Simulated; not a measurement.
# Valence photoemission of 1H-TaSe₂ bilayer: which shell makes which peak

1H-TaSe₂ bilayer; a = 3.430 Å in the plane. Computed with LDA (a plane-wave cutoff of 420 eV and 12 × 12 × 1 k-points). Each shell's density of states is weighted with its atomic cross section and its angular factor (linearly polarised light, analyser at 0°) and broadened (Gaussian of 0.15 eV, Lorentzian of 0.2 eV). Atoms further below the surface count less.

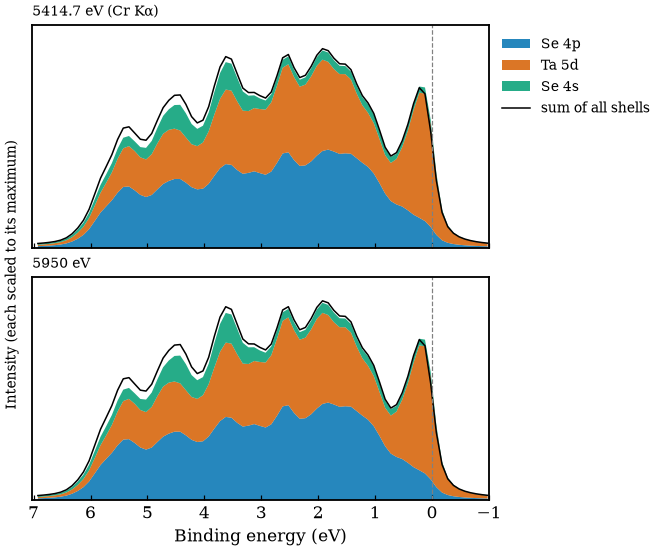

At 5414.7 eV the plotted intensity is a mix of Se 4p (46 %) and Ta 5d (43 %). At 5950 eV the plotted intensity is a mix of Se 4p (45 %) and Ta 5d (43 %). Another strong line lies outside the plot: Se 4s at 12.5 eV.

Kohn–Sham levels stand in for ionisation energies here, which is an approximation. The run has no spin–orbit coupling, which matters for Ta. The real material distorts into a charge-density wave below some temperature, which this small cell can't hold.

The run (SCF, states at listed k-points, fields at the nuclei and DOS, LDA, TaSe2, 6 atoms, k-mesh 12×12×1, cutoff 420 eV) took 12 s on 4 threads of Arm Neoverse V1, shared host.
